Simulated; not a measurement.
# Al3Ni5: geometry relaxation (part 1 of 2)

Al3Ni5 (Cmmm, 8 atoms in the cell), computed with DFT LDA, scalar-relativistic, plane waves, PAW, no spin polarisation.

The structure derives from a Materials Project entry. It belongs to a series of runs on one base structure; here: cell and atoms relaxed tightly for response. Figures and captions count atoms from 1; the log counts them from 0 in places.

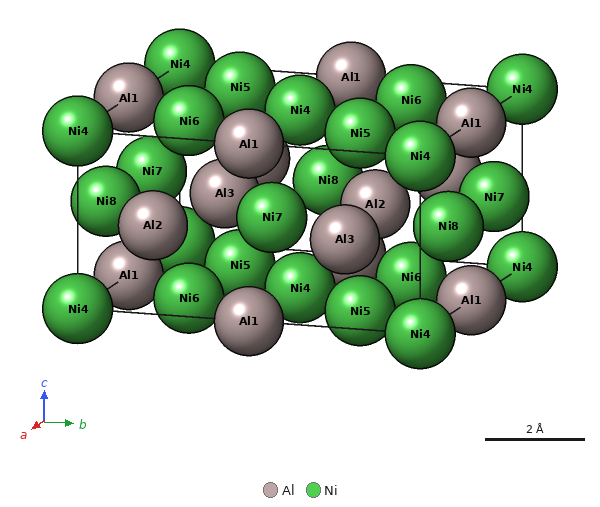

*The structure as given in the input (spheres-only view of the cell 2 times as large as that of the calculation, set on its symmetry axes, seen slightly off an axis; atoms are numbered from 1 in the order of the input). An atom can appear more than once, as a periodic image.*

The input
```yaml
crystal:
  lattice:
    - [3.2550802362, -3.6541914283, 0.0]
    - [3.2550802362, 3.6541914283, 0.0]
    - [0.0, 0.0, 3.6828944831]
  atoms:
    - { symbol: Al, position: [0.5, 0.5, 0.0] }
    - { symbol: Al, position: [0.7802639521, 0.2197360479, 0.5] }
    - { symbol: Al, position: [0.2197360479, 0.7802639521, 0.5] }
    - { symbol: Ni, position: [0.0, 0.0, 0.0] }
    - { symbol: Ni, position: [0.0, 0.5, 0.0] }
    - { symbol: Ni, position: [0.5, 0.0, 0.0] }
    - { symbol: Ni, position: [0.2767659292, 0.2767659292, 0.5] }
    - { symbol: Ni, position: [0.7232340708, 0.7232340708, 0.5] }
basis:
  ecutwfc: 420
kpoints:
  mp_grid: { grid: [8, 8, 10] }
hamiltonian:
  xc: lda
scf:
  occupations: { method: fermi_dirac, width: 0.15 }
output:
  forces: true
  stress: true
  eigenvalues: true
relax:
  adjacent_minimum: "off"
  f_tol: 0.001
  max_steps: 60
  cell: { stress_tol: 0.01 }
```

Run on 4 threads of AMD EPYC (Zen 5), 32 GiB of memory available, shared host.

Command:
```bash
dft run input.yaml --threads 4 --pin off --max-ram 12288MiB --backend cpu --events-out ev --progress --plain --runs-dir out
```

The program's output
```
band count auto-derived: 61 (N_el = 99.0; filled up to band 50; 60 by the electrons, moments and atoms)
Engine: dft, x86_64-unknown-linux-gnu
Pseudopotentials: kind: paw
Pseudopotential: Al, paw, valence charge 3, recommended cutoff 420 eV (normal), Al.paw
Pseudopotential: Ni, paw, valence charge 18, recommended cutoff 420 eV (normal), Ni.paw
Functional definition: SPW92
  exchange = slater_x
  correlation = pw_c
Crystal: 8 atoms, lattice volume = 87.614 Å³
Basis set: ecut = 420 eV, 1735 PW (Γ)
Bands: 61, of which v1, the nominal top of the filled ones, is band 50 counted from 1 (49 counted from 0)
Symmetry: 8 space group operations
Space group: Cmmm (ITA 65), of the structure as read, at distance tolerance 4.4e-5 Å
k-points: 126 of 640
Non-local potential: Al, projectors of the file, l = 0: 2, l = 1: 2, l = 2: 1
Non-local potential: Ni, projectors of the file, l = 0: 3, l = 1: 2, l = 2: 3, l = 3: 1
PAW form: soft (Blöchl's): semilocal exchange-correlation on the pseudo side does not see the compensation charge
PAW frozen core: Al, regenerated for the run's functional, and the local potential with it (the file was generated under x = pbe(κ = 0.804, μ = 0.2195149727645171), c = pbe(β = 0.06672455060314922))
PAW frozen core: Ni, regenerated for the run's functional, and the local potential with it (the file was generated under x = pbe(κ = 0.804, μ = 0.2195149727645171), c = pbe(β = 0.06672455060314922))
PAW one-centre angular grid: Al, 110 points (default); XC on 64 Gauss nodes
PAW one-centre angular grid: Ni, 590 points (default); XC on 64 Gauss nodes
Initial density: superposition of atomic densities (neutral atoms: chi_scale 0, normalization atom), corrected by the library's trained network
Initial wavefunctions: pseudopotential atomic-orbital guess
Functional: x = slater, c = lda
SCF iter   1: F=—  HF=-30410.551634 eV  |F-HF|=—  |Δ(HF+E_count)|=         —  Δρ=2.10e-2  dr2=1.86e-1  ethr=1.77e-3  ⟨swp⟩=6.0  Hψ=29273  notcnv=0  defer=49
preconditioner: auto → Kerker (q_TF=auto, 2.784 Å⁻¹)  [metal: Δε(μ)=0.006 eV  Ē_g=7.491 eV  σ=0.150 eV  W_gap=0.01  n_scr=34 (ndim 8)  ℏωp=30.5 eV  f_vac=0.000  D(μ)=3.46/eV (n_scr^D=30)]
SCF iter   2: F=—  HF=-30410.519967 eV  |F-HF|=—  |Δ(HF+E_count)|=   3.17e-2  Δρ=5.26e-3  dr2=1.20e-2  ethr=1.88e-4  ⟨swp⟩=2.7  Hψ=15339  notcnv=0  defer=187
SCF iter   3: F=—  HF=-30410.518392 eV  |F-HF|=—  |Δ(HF+E_count)|=   1.58e-3  Δρ=1.53e-3  dr2=1.45e-3  ethr=1.21e-5  ⟨swp⟩=1.3  Hψ=7597  notcnv=0  defer=187
SCF iter   4: F=—  HF=-30410.518048 eV  |F-HF|=—  |Δ(HF+E_count)|=   3.44e-4  Δρ=3.18e-4  dr2=1.11e-4  ethr=1.46e-6  ⟨swp⟩=1.9  Hψ=10403  notcnv=0  defer=187
SCF iter   5: F=—  HF=-30410.518022 eV  |F-HF|=—  |Δ(HF+E_count)|=   2.55e-5  Δρ=8.42e-5  dr2=6.53e-6  ethr=1.12e-7  ⟨swp⟩=1.4  Hψ=8009  notcnv=0  defer=187
SCF iter   6: F=—  HF=-30410.518026 eV  |F-HF|=—  |Δ(HF+E_count)|=   3.20e-6  Δρ=3.78e-5  dr2=8.86e-7  ethr=6.60e-9  ⟨swp⟩=2.1  Hψ=11625  notcnv=0  defer=187
SCF iter   7: F=—  HF=-30410.518026 eV  |F-HF|=—  |Δ(HF+E_count)|=   3.00e-8  Δρ=1.30e-5  dr2=1.22e-7  ethr=8.95e-10  ⟨swp⟩=2.5  Hψ=13341  notcnv=0  defer=187
SCF iter   8: F=-30410.518026 eV  HF=-30410.518026 eV  |F-HF|=5.30e-9  |Δ(HF+E_count)|=   1.99e-8  Δρ=2.77e-6  dr2=6.34e-9  ethr=1.01e-10  ⟨swp⟩=8.4  Hψ=30989  notcnv=0
SCF 1 converged in 8 iterations: F = -30410.518026 eV  dr2 = 6.34e-9
  greatest PAW one-centre occupation: 1.002 electrons in one spin orbital (limit 2), on the Ni atom at site 4 (counted from 0), in its partial waves of l = 1
relax step   1: F+E_penalty+E_count = -30410.51802565 eV  Δ(F+E_penalty+E_count) = +0.000e0 eV  max|allowed force component| = 1.859e-2 eV/Å  Δτ_max = 0.0000 Å  P = +0.267 GPa  Ω = 87.614 Å³  (8 SCF iters, dr2 threshold 1.00e-7 eV, accepted)
Crystal: 8 atoms, lattice volume = 87.677 Å³
Initial density: handed on by an earlier stage of this run
Initial wavefunctions: those handed on with the density
iter 1 solved again at ethr=1.34e-7 eV; its pass at ethr=3.10e-3 eV (dr2=1.33e-4 eV) is discarded
SCF iter   1: F=—  HF=-30410.518610 eV  |F-HF|=—  |Δ(HF+E_count)|=         —  Δρ=4.20e-4  dr2=1.22e-4  ethr=1.34e-7  ⟨swp⟩=2.0  Hψ=31123  notcnv=0
preconditioner: auto → Kerker (q_TF=auto, 2.784 Å⁻¹)  [metal: Δε(μ)=0.007 eV  Ē_g=7.516 eV  σ=0.150 eV  W_gap=0.01  n_scr=34 (ndim 8)  ℏωp=30.5 eV  f_vac=0.000  D(μ)=3.47/eV (n_scr^D=30)]
SCF iter   2: F=—  HF=-30410.518600 eV  |F-HF|=—  |Δ(HF+E_count)|=   9.63e-6  Δρ=1.48e-4  dr2=2.06e-5  ethr=1.23e-7  ⟨swp⟩=1.0  Hψ=7686  notcnv=0
SCF iter   3: F=—  HF=-30410.518598 eV  |F-HF|=—  |Δ(HF+E_count)|=   2.64e-6  Δρ=5.44e-5  dr2=3.26e-6  ethr=2.08e-8  ⟨swp⟩=1.0  Hψ=7686  notcnv=0
iter 4 did not close the SCF: its close was put off for the readings that it lacked (scf_convergence_deferred on its scf_iter line)
SCF iter   4: F=-30410.518597 eV  HF=-30410.518597 eV  |F-HF|=1.88e-7  |Δ(HF+E_count)|=   3.33e-7  Δρ=1.60e-5  dr2=2.56e-7  ethr=3.29e-9  ⟨swp⟩=2.0  Hψ=12176  notcnv=0
iter 5 did not close the SCF: its close was put off for the readings that it lacked (scf_convergence_deferred on its scf_iter line)
SCF iter   5: F=-30410.518597 eV  HF=-30410.518597 eV  |F-HF|=3.69e-8  |Δ(HF+E_count)|=   3.50e-8  Δρ=8.16e-6  dr2=3.45e-8  ethr=2.58e-10  ⟨swp⟩=2.3  Hψ=12298  notcnv=0
SCF iter   6: F=-30410.518597 eV  HF=-30410.518597 eV  |F-HF|=2.76e-9  |Δ(HF+E_count)|=   5.42e-9  Δρ=1.98e-6  dr2=3.69e-9  ethr=3.48e-11  ⟨swp⟩=2.1  Hψ=23059  notcnv=0
SCF 2 converged in 6 iterations: F = -30410.518597 eV  dr2 = 3.69e-9
  greatest PAW one-centre occupation: 1.002 electrons in one spin orbital (limit 2), on the Ni atom at site 5 (counted from 0), in its partial waves of l = 1
relax step   2: F+E_penalty+E_count = -30410.51859736 eV  Δ(F+E_penalty+E_count) = -5.717e-4 eV  max|allowed force component| = 1.744e-2 eV/Å  Δτ_max = 0.0003 Å  P = +0.118 GPa  Ω = 87.677 Å³  energy of the carried Pulay correction = -4.138e-5 eV  (6 SCF iters, dr2 threshold 7.01e-7 eV, accepted)
Crystal: 8 atoms, lattice volume = 87.660 Å³
iter 1 solved again at ethr=2.16e-6 eV; its pass at ethr=3.10e-3 eV (dr2=2.14e-3 eV) is discarded
SCF iter   1: F=—  HF=-30410.519626 eV  |F-HF|=—  |Δ(HF+E_count)|=         —  Δρ=1.55e-3  dr2=1.96e-3  ethr=2.16e-6  ⟨swp⟩=2.0  Hψ=32555  notcnv=0
preconditioner: auto → Kerker (q_TF=auto, 2.784 Å⁻¹)  [metal: Δε(μ)=0.004 eV  Ē_g=7.526 eV  σ=0.150 eV  W_gap=0.01  n_scr=34 (ndim 8)  ℏωp=30.5 eV  f_vac=0.000  D(μ)=3.52/eV (n_scr^D=30)]
SCF iter   2: F=—  HF=-30410.519507 eV  |F-HF|=—  |Δ(HF+E_count)|=   1.19e-4  Δρ=6.04e-4  dr2=4.28e-4  ethr=1.98e-6  ⟨swp⟩=1.0  Hψ=7686  notcnv=0
SCF iter   3: F=—  HF=-30410.519457 eV  |F-HF|=—  |Δ(HF+E_count)|=   4.95e-5  Δρ=2.13e-4  dr2=6.12e-5  ethr=4.32e-7  ⟨swp⟩=1.0  Hψ=7686  notcnv=0
SCF iter   4: F=—  HF=-30410.519455 eV  |F-HF|=—  |Δ(HF+E_count)|=   2.57e-6  Δρ=6.73e-5  dr2=3.52e-6  ethr=6.18e-8  ⟨swp⟩=1.3  Hψ=7790  notcnv=0
SCF iter   5: F=—  HF=-30410.519454 eV  |F-HF|=—  |Δ(HF+E_count)|=   9.17e-7  Δρ=3.79e-5  dr2=6.95e-7  ethr=3.56e-9  ⟨swp⟩=2.0  Hψ=13967  notcnv=0
SCF iter   6: F=-30410.519454 eV  HF=-30410.519454 eV  |F-HF|=4.16e-8  |Δ(HF+E_count)|=   1.64e-7  Δρ=8.93e-6  dr2=6.20e-8  ethr=2.65e-10  ⟨swp⟩=5.6  Hψ=32980  notcnv=0
SCF 3 converged in 6 iterations: F = -30410.519454 eV  dr2 = 6.20e-8
relax step   3: F+E_penalty+E_count = -30410.51945350 eV  Δ(F+E_penalty+E_count) = -8.561e-4 eV  max|allowed force component| = 2.022e-3 eV/Å  Δτ_max = 0.0031 Å  P = +0.144 GPa  Ω = 87.660 Å³  energy of the carried Pulay correction = -2.989e-5 eV  (6 SCF iters, dr2 threshold 2.63e-7 eV, accepted)
Crystal: 8 atoms, lattice volume = 87.764 Å³
Basis set: ecut = 420 eV, 1743 PW (Γ)
iter 1 solved again at ethr=3.02e-8 eV; its pass at ethr=3.10e-3 eV (dr2=2.99e-5 eV) is discarded
SCF iter   1: F=—  HF=-30410.519411 eV  |F-HF|=—  |Δ(HF+E_count)|=         —  Δρ=2.14e-4  dr2=2.70e-5  ethr=3.02e-8  ⟨swp⟩=2.0  Hψ=31319  notcnv=0
preconditioner: auto → Kerker (q_TF=auto, 2.784 Å⁻¹)  [metal: Δε(μ)=0.007 eV  Ē_g=7.511 eV  σ=0.150 eV  W_gap=0.01  n_scr=34 (ndim 8)  ℏωp=30.4 eV  f_vac=0.000  D(μ)=3.52/eV (n_scr^D=30)]
SCF iter   2: F=—  HF=-30410.519406 eV  |F-HF|=—  |Δ(HF+E_count)|=   4.39e-6  Δρ=6.67e-5  dr2=3.46e-6  ethr=2.73e-8  ⟨swp⟩=1.0  Hψ=7686  notcnv=0
SCF iter   3: F=—  HF=-30410.519405 eV  |F-HF|=—  |Δ(HF+E_count)|=   1.04e-6  Δρ=1.91e-5  dr2=4.00e-7  ethr=3.50e-9  ⟨swp⟩=1.0  Hψ=7692  notcnv=0
SCF iter   4: F=—  HF=-30410.519405 eV  |F-HF|=—  |Δ(HF+E_count)|=   8.00e-8  Δρ=1.14e-5  dr2=1.15e-7  ethr=4.04e-10  ⟨swp⟩=2.2  Hψ=10983  notcnv=0
iter 5 did not close the SCF: its close was put off for the readings that it lacked (scf_convergence_deferred on its scf_iter line)
SCF iter   5: F=-30410.519405 eV  HF=-30410.519405 eV  |F-HF|=5.76e-9  |Δ(HF+E_count)|=   3.10e-8  Δρ=2.79e-6  dr2=6.34e-9  ethr=1.16e-10  ⟨swp⟩=2.0  Hψ=8861  notcnv=0
SCF iter   6: F=-30410.519405 eV  HF=-30410.519405 eV  |F-HF|=1.32e-9  |Δ(HF+E_count)|=   1.56e-9  Δρ=1.37e-6  dr2=1.24e-9  ethr=6.40e-12  ⟨swp⟩=2.0  Hψ=24889  notcnv=0
SCF 4 converged in 6 iterations: F = -30410.519405 eV  dr2 = 1.24e-9
relax step   4: F+E_penalty+E_count = -30410.51940514 eV  Δ(F+E_penalty+E_count) = +4.836e-5 eV  max|allowed force component| = 3.352e-3 eV/Å  Δτ_max = 0.0004 Å  P = -0.096 GPa  Ω = 87.764 Å³  energy of the carried Pulay correction = -9.761e-5 eV  (6 SCF iters, dr2 threshold 7.06e-8 eV, accepted)
Crystal: 8 atoms, lattice volume = 87.722 Å³
iter 1 solved again at ethr=4.79e-9 eV; its pass at ethr=3.10e-3 eV (dr2=4.74e-6 eV) is discarded
SCF iter   1: F=—  HF=-30410.519446 eV  |F-HF|=—  |Δ(HF+E_count)|=         —  Δρ=8.52e-5  dr2=4.34e-6  ethr=4.79e-9  ⟨swp⟩=2.0  Hψ=31319  notcnv=0
preconditioner: auto → Kerker (q_TF=auto, 2.784 Å⁻¹)  [metal: Δε(μ)=0.007 eV  Ē_g=7.514 eV  σ=0.150 eV  W_gap=0.01  n_scr=34 (ndim 8)  ℏωp=30.5 eV  f_vac=0.000  D(μ)=3.52/eV (n_scr^D=30)]
SCF iter   2: F=—  HF=-30410.519446 eV  |F-HF|=—  |Δ(HF+E_count)|=   7.44e-7  Δρ=2.69e-5  dr2=6.77e-7  ethr=4.38e-9  ⟨swp⟩=1.0  Hψ=7686  notcnv=0
SCF iter   3: F=—  HF=-30410.519445 eV  |F-HF|=—  |Δ(HF+E_count)|=   1.75e-7  Δρ=7.79e-6  dr2=1.12e-7  ethr=6.84e-10  ⟨swp⟩=1.9  Hψ=9432  notcnv=0
iter 4 did not close the SCF: its close was put off for the readings that it lacked (scf_convergence_deferred on its scf_iter line)
SCF iter   4: F=-30410.519445 eV  HF=-30410.519445 eV  |F-HF|=1.95e-8  |Δ(HF+E_count)|=   1.88e-8  Δρ=3.93e-6  dr2=2.26e-8  ethr=1.13e-10  ⟨swp⟩=2.3  Hψ=10963  notcnv=0
iter 5 did not close the SCF: its close was put off for the readings that it lacked (scf_convergence_deferred on its scf_iter line)
SCF iter   5: F=-30410.519445 eV  HF=-30410.519445 eV  |F-HF|=2.47e-10  |Δ(HF+E_count)|=   5.52e-9  Δρ=6.39e-7  dr2=4.15e-10  ethr=2.29e-11  ⟨swp⟩=2.2  Hψ=9892  notcnv=0
SCF iter   6: F=-30410.519445 eV  HF=-30410.519445 eV  |F-HF|=1.06e-10  |Δ(HF+E_count)|=  7.28e-11  Δρ=4.83e-7  dr2=1.14e-10  ethr=1.00e-12  ⟨swp⟩=2.0  Hψ=22772  notcnv=0
SCF 5 converged in 6 iterations: F = -30410.519445 eV  dr2 = 1.14e-10
relax step   5: F+E_penalty+E_count = -30410.51944534 eV  Δ(F+E_penalty+E_count) = -4.020e-5 eV  max|allowed force component| = 2.838e-4 eV/Å  Δτ_max = 0.0003 Å  P = -0.000 GPa  Ω = 87.722 Å³  energy of the carried Pulay correction = -7.082e-5 eV  (6 SCF iters, dr2 threshold 2.47e-8 eV, accepted)
Initial wavefunctions: pseudopotential atomic-orbital guess (no wavefunctions were taken with the density)
iter 1 solved again at ethr=4.12e-7 eV; its pass at ethr=3.10e-3 eV (dr2=4.08e-4 eV) is discarded
SCF iter   1: F=—  HF=-30410.519532 eV  |F-HF|=—  |Δ(HF+E_count)|=         —  Δρ=2.37e-4  dr2=1.05e-6  ethr=4.12e-7  ⟨swp⟩=3.0  Hψ=45898  notcnv=0
SCF iter   2: F=—  HF=-30410.519551 eV  |F-HF|=—  |Δ(HF+E_count)|=   1.88e-5  Δρ=1.21e-4  dr2=2.84e-7  ethr=1.06e-9  ⟨swp⟩=2.1  Hψ=11865  notcnv=0
SCF iter   3: F=—  HF=-30410.519557 eV  |F-HF|=—  |Δ(HF+E_count)|=   5.96e-6  Δρ=2.28e-6  dr2=2.12e-9  ethr=2.86e-10  ⟨swp⟩=1.0  Hψ=7690  notcnv=0
SCF iter   4: F=—  HF=-30410.519557 eV  |F-HF|=—  |Δ(HF+E_count)|=  4.62e-10  Δρ=2.61e-7  dr2=1.10e-11  ethr=2.14e-12  ⟨swp⟩=2.0  Hψ=13740  notcnv=0
SCF iter   5: F=—  HF=-30410.519557 eV  |F-HF|=—  |Δ(HF+E_count)|=  7.64e-11  Δρ=2.09e-7  dr2=2.13e-11  ethr=1.00e-12  ⟨swp⟩=1.0  Hψ=7686  notcnv=0
iter 6 did not close the SCF: its close was put off for the readings that it lacked (scf_convergence_deferred on its scf_iter line)
SCF iter   6: F=-30410.519557 eV  HF=-30410.519557 eV  |F-HF|=1.46e-11  |Δ(HF+E_count)|=  7.28e-12  Δρ=4.48e-8  dr2=1.27e-12  ethr=1.00e-12  ⟨swp⟩=1.0  Hψ=7686  notcnv=0
iter 7 did not close the SCF: its close was put off for the readings that it lacked (scf_convergence_deferred on its scf_iter line)
SCF iter   7: F=-30410.519557 eV  HF=-30410.519557 eV  |F-HF|=1.46e-11  |Δ(HF+E_count)|=  1.46e-11  Δρ=1.03e-8  dr2=8.27e-14  ethr=1.00e-12  ⟨swp⟩=1.0  Hψ=7686  notcnv=0
iter 8 did not close the SCF: its close was put off for the readings that it lacked (scf_convergence_deferred on its scf_iter line)
SCF iter   8: F=-30410.519557 eV  HF=-30410.519557 eV  |F-HF|=0.00e0  |Δ(HF+E_count)|=    0.00e0  Δρ=2.45e-9  dr2=6.14e-15  ethr=1.00e-12  ⟨swp⟩=1.0  Hψ=7686  notcnv=0
iter 9 did not close the SCF: its close was put off for the readings that it lacked (scf_convergence_deferred on its scf_iter line)
SCF iter   9: F=-30410.519557 eV  HF=-30410.519557 eV  |F-HF|=1.46e-11  |Δ(HF+E_count)|=  3.64e-12  Δρ=6.38e-10  dr2=5.80e-16  ethr=1.00e-12  ⟨swp⟩=1.0  Hψ=7686  notcnv=0
SCF iter  10: F=-30410.519557 eV  HF=-30410.519557 eV  |F-HF|=1.82e-11  |Δ(HF+E_count)|=  3.64e-12  Δρ=2.47e-10  dr2=3.40e-17  ethr=1.00e-12  ⟨swp⟩=2.1  Hψ=19831  notcnv=0
SCF 6 converged in 10 iterations: F = -30410.519557 eV  dr2 = 3.40e-17
relax step   6: F+E_penalty+E_count = -30410.51955678 eV  Δ(F+E_penalty+E_count) = -1.114e-4 eV  max|allowed force component| = 3.088e-4 eV/Å  Δτ_max = 0.0000 Å  P = +0.002 GPa  Ω = 87.722 Å³  stress off target by 9.80e-3 GPa  SCF on the basis re-selected at this cell (its energy is not comparable with the rows above)  (10 SCF iters)
```

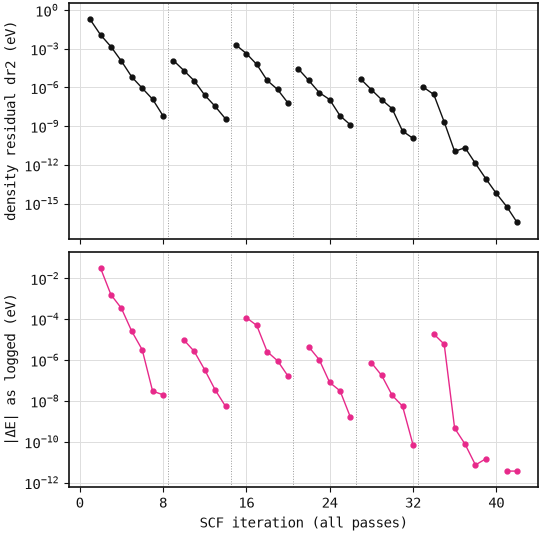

*Convergence of the self-consistent field: density residual dr2 and size of the energy change against the SCF iteration. The dotted lines part the SCF passes of the relaxation: geometry steps, rejected trials and re-solves on a re-selected basis.*

The 6 passes take 6 to 10 iterations each, 42 in all.

The LDA cell relaxation behind this (8 atoms in its input) took 20 s (wall time) on 4 threads of AMD EPYC 9R45 (Zen 5). The machine was shared, and the program was a development build.
